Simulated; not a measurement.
# How the atoms sit in LiAuF₆

LiAuF₆ (space group R3̄, No. 148), a = 5.067 Å and c = 13.659 Å. The picture shows the structure after relaxing cell and atoms with PBEsol.

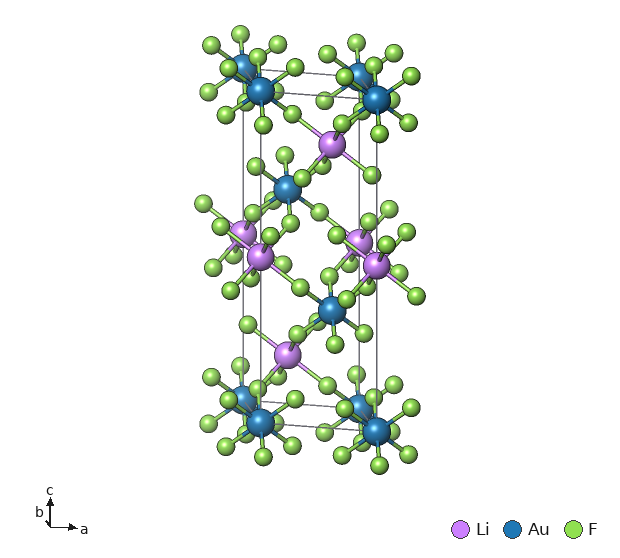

The frame is the conventional cell. Atoms beyond the cell are drawn where they complete the neighbours of those inside.

**How many F atoms surround each Li, and how are they arranged?** Six F, at the corners of a regular octahedron, 2.04 Å away.

**How many F atoms surround each Au, and how are they arranged?** Six F, at the corners of a regular octahedron, 1.91 Å away.

**And seen from F: to which atoms is it bound?** To one Au and one Li.

The run says nothing on whether this crystal structure is the stable one.

The run (cell relaxation, PBEsol, LiAuF6, 8 atoms, k-mesh 7×7×7, cutoff 420 eV) took 20 s on 4 threads of Intel Xeon Platinum 8488C (Sapphire Rapids), shared host.
